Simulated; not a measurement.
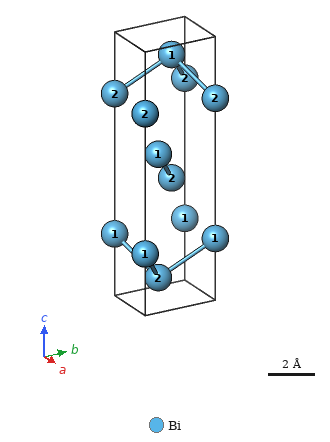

The structure (ball-and-stick view of the cell 3 times as large as that of the calculation, set on its symmetry axes, seen slightly off an axis; atoms are numbered from 1 in the order of the input). Near neighbours in the crystal (not all of them lie inside the picture): Bi has 3 Bi at 3.06 Å.

**Bi: field-gradient calculation**

System: Bi (R-3m, 2 atoms in the cell).
Method: DFT, PBE, plane-wave PAW, default files, scalar-relativistic, no spin polarisation.

The structure derives from an entry of the Crystallography Open Database. Figures and captions count atoms from 1; the log counts them from 0 in places.

The input:
```yaml
crystal:
  lattice:
    - [2.2675, 1.3091417354, 3.938]
    - [-2.2675, 1.3091417354, 3.938]
    - [0.0, -2.6182834708, 3.938]
  atoms:
    - { symbol: Bi, position: [0.234, 0.234, 0.234] }
    - { symbol: Bi, position: [0.766, 0.766, 0.766] }
kpoints:
  mp_grid: { grid: [8, 8, 8] }
scf:
  occupations: { method: fermi_dirac, width: 0.05 }
hamiltonian:
  xc: pbe
  pseudopotentials: { kind: paw }
output:
  forces: true
  stress: true
  populations: true
  efg: { quadrupole_moments_barn: { Bi: -0.516 }, contact_densities: true }
```

Run on 1 thread of Arm Neoverse V2, 112 GiB of memory available, shared host.

Launched with:
```bash
dft run input.yaml --threads 1 --pin off --max-ram 3072MiB --backend cpu --events-out ev --progress --plain --runs-dir out
```

Log:
```
Bi: output.efg is read without spin–orbit coupling, which moves field gradients at and beside such atoms by some per cent and up to a factor of two; PAW files take it under magnetization.noncollinear and magnetization.spin_orbit
Engine: dft, aarch64-unknown-linux-gnu
Pseudopotentials: kind: paw
Pseudopotential: Bi, paw, valence charge 15, recommended cutoff 420 eV (normal), Bi.paw
Functional definition: PBE
  parameter kappa = 0.804
  parameter beta = 0.06672455060314922
  exchange = pbe_x(kappa = kappa, mu = beta*pi^2/3)
  correlation = pbe_c(beta = beta)
Crystal: 2 atoms, lattice volume = 70.139 Å³
Basis set: ecut = 420 eV, 1369 PW (Γ), exchange–correlation on 64×64×64 points (8 copies of the dense FFT grid, shifted against one another)
Bands: 19, of which v1, the nominal top of the filled ones, is band 15 counted from 1 (14 counted from 0)
Symmetry: 12 space group operations
Space group: R-3m (ITA 166), of the structure as read, at distance tolerance 4.1e-5 Å
k-points: 65 of 512
Non-local potential: Bi, projectors of the file, l = 0: 2, l = 1: 2, l = 2: 2, l = 3: 2
PAW form: soft (Blöchl's): semilocal exchange-correlation on the pseudo side does not see the compensation charge
PAW one-centre angular grid: Bi, 590 points (default); XC on 64 Gauss nodes
Initial density: superposition of atomic densities (neutral atoms: chi_scale 0, normalization atom), corrected by the library's trained network
Initial wavefunctions: pseudopotential atomic-orbital guess
Functional: x = pbe(κ = 0.804, μ = 0.2195149727645171), c = pbe(β = 0.06672455060314922)
SCF iter   1: F=—  HF=-24793.089679 eV  |F-HF|=—  |Δ(HF+E_count)|=         —  Δρ=1.11e-3  dr2=8.24e-4  ethr=1.77e-3  ⟨swp⟩=6.3  Hψ=6212  notcnv=0
preconditioner: auto → none  [insulator: Δε(μ)=0.227 eV  Ē_g=20.357 eV  σ=0.050 eV  W_gap=0.72  n_scr=14 (ndim 8)  ℏωp=24.3 eV  f_vac=0.003  D(μ)=0.22/eV (n_scr^D=0)  ε∞_Penn≈2.4]
SCF iter   2: F=—  HF=-24793.089252 eV  |F-HF|=—  |Δ(HF+E_count)|=   4.26e-4  Δρ=5.38e-4  dr2=1.58e-4  ethr=2.75e-6  ⟨swp⟩=2.4  Hψ=2839  notcnv=0
SCF iter   3: F=—  HF=-24793.089319 eV  |F-HF|=—  |Δ(HF+E_count)|=   6.65e-5  Δρ=2.41e-4  dr2=2.43e-5  ethr=5.26e-7  ⟨swp⟩=3.0  Hψ=2210  notcnv=0
SCF iter   4: F=—  HF=-24793.089346 eV  |F-HF|=—  |Δ(HF+E_count)|=   2.74e-5  Δρ=3.62e-5  dr2=6.60e-7  ethr=8.10e-8  ⟨swp⟩=2.0  Hψ=1561  notcnv=0
iter 5 did not close the SCF: its close was put off for the readings that it lacked (scf_convergence_deferred on its scf_iter line)
SCF iter   5: F=-24793.089347 eV  HF=-24793.089347 eV  |F-HF|=1.75e-8  |Δ(HF+E_count)|=   3.19e-7  Δρ=6.00e-6  dr2=1.96e-8  ethr=2.20e-9  ⟨swp⟩=2.0  Hψ=2211  notcnv=0
SCF iter   6: F=-24793.089347 eV  HF=-24793.089347 eV  |F-HF|=5.17e-10  |Δ(HF+E_count)|=   8.75e-9  Δρ=1.24e-6  dr2=1.02e-9  ethr=6.52e-11  ⟨swp⟩=2.8  Hψ=4839  notcnv=0
SCF 1 converged in 6 iterations: F = -24793.089347 eV  dr2 = 1.02e-9
  greatest PAW one-centre occupation: 0.987 electrons in one spin orbital (limit 2), on the Bi atom at site 1 (counted from 0), in its partial waves of l = 2
SCF converged after 6 iterations
Free energy (F): -24793.089347 eV
Harris-Foulkes:  -24793.089347 eV  (|F-HF|=5.17e-10)
Internal energy: -24793.087410 eV  (E = F + TS)
E sigma→0 (E₀):  -24793.088378 eV
Entropy (-TS):   -0.001937 eV (-0.968 meV/atom)
Fermi energy:    9.779854 eV
--- Per-component energies (eV) ---
  E_band       = -216.448075
  E_kinetic    = 605.211008
  E_local      = -3109.571055  (includes V_loc(G=0)·N_el)
  E_nonlocal   = 1118.907715
  E_hartree    = 1014.757530
  E_xc         = -302.432548
  E_vxc        = -288.374236  (∫ρ·V_xc dr)
  E_paw        = -21326.427914  (= ΣΔE_a)
  E_vpaw       = -572.134122  (= ΣTr[D̂ρ^β])
  E_aug_tail   = -0.000870  (compensation charges beyond the density's cutoff)
  E_ewald      = -2793.531276
  E_smearing   = -0.001937  (= −TS)
  E_closure    = 0.000000  (closes the sum)
  Σ components = -24793.089347   (vs F -24793.089347, Δ=0.00e0)
--- Forces (eV/Å), atoms counted from 1 ---
  atom   1  Bi     0.00000000     0.00000000     0.18095560
  atom   2  Bi    -0.00000000    -0.00000000    -0.18095560
  max |Σ_I F_I| component: 3.47e-17 eV/Å
--- Stress (GPa, compression-positive) ---
        2.173238       0.000000      -0.000000
        0.000000       2.173238      -0.000000
       -0.000000      -0.000000       2.166363
  P = ⅓ Tr σ = 2.1709 GPa (21.709 kbar)
--- PAW observables at the nuclei: V_zz in 10²¹ V/m², potentials from the cell's mean, atoms counted from 1 ---
  atom   1  Bi V_zz =    -3.247398   η = 0.0000   by run symmetry: allowed   C_q = +40.5172 MHz
            electrostatic potential = -17830.851491 V   contact ρ = 17906340.784520 e/Å³
  atom   2  Bi V_zz =    -3.247398   η = 0.0000   by run symmetry: allowed   C_q = +40.5172 MHz
            electrostatic potential = -17830.851491 V   contact ρ = 17906340.784520 e/Å³
--- Band table (eV; the first three rows and the last of 65) ---
  k-point 0: bands = ["-13.1734", "-13.1734", "-13.0206", "-13.0206", "-13.0027", "-12.8325", "-12.8212", "-12.8212", "-12.6964", "-12.6964", "-3.3326", "2.3545", "8.2953", "8.5511", "8.5511", "12.2816", "12.7508", "12.7508", "15.4236"]
  k-point 1: bands = ["-13.1621", "-13.1588", "-13.0155", "-13.0117", "-12.9950", "-12.8399", "-12.8287", "-12.8259", "-12.7124", "-12.7084", "-3.1851", "2.0110", "8.3559", "8.5395", "8.5642", "11.9670", "12.1851", "12.4035", "14.8718"]
  k-point 2: bands = ["-13.1317", "-13.1173", "-13.0034", "-12.9872", "-12.9719", "-12.8647", "-12.8500", "-12.8365", "-12.7557", "-12.7403", "-2.7505", "1.1458", "8.3745", "8.5320", "8.7547", "10.9171", "11.4971", "11.6760", "15.0224"]
  k-point 64: bands = ["-13.0817", "-13.0817", "-12.9847", "-12.9847", "-12.9624", "-12.8696", "-12.8495", "-12.8495", "-12.7982", "-12.7982", "-2.0893", "-0.1348", "8.8547", "9.1613", "9.1613", "10.4530", "10.4530", "10.5222", "16.7940"]
--- Löwdin populations: 2 sites ---
  site symbol       q [e]
     0     Bi     14.9704
     1     Bi     14.9704
  spilling = 0.001971 (of n_electrons = 30.000000)
```

File populations.tsv:
```
# site	symbol	l	j	q
# orbitals = lowdin
# n_electrons = 30.000000
# spilling = 0.001971
0	Bi	0_6S	-	1.883354
0	Bi	1_6P	-	3.090538
0	Bi	2_5D	-	9.996548
1	Bi	0_6S	-	1.883354
1	Bi	1_6P	-	3.090538
1	Bi	2_5D	-	9.996548
```

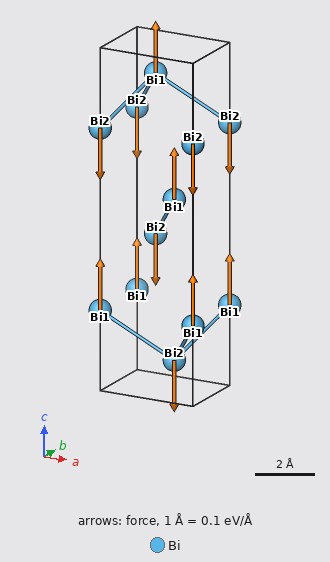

Forces on the atoms as orange arrows (ball-and-stick view of the cell 3 times as large as that of the calculation, set on its symmetry axes, seen slightly off an axis; atoms are numbered from 1 in the order of the input). The largest act on Bi1, Bi2 (0.18 eV/Å). The geometry is not a stationary point of this energy.

Key numbers:

```json
{"quantity": "outcome", "value": "converged"}
{"quantity": "space group (tolerance 0.01 Å)", "value": "R-3m (166)"}
{"quantity": "electrons treated", "value": "30"}
{"quantity": "free energy", "value": "−24793.0893 eV"}
{"quantity": "Fermi energy", "value": "9.780 eV"}
{"quantity": "pressure", "value": "2.17 GPa"}
{"quantity": "field gradient V_zz (10²¹ V/m²)", "value": "Bi −3.25, Bi −3.25"}
{"quantity": "largest force (length of the vector)", "value": "0.181 eV/Å"}
{"quantity": "wall time", "value": "6.5 s"}
{"quantity": "peak memory", "value": "0.42 GiB"}
```

Remarks:

Warnings of the run: the field gradients leave out spin–orbit coupling. Spin–orbit coupling is left out, which matters for Bi.
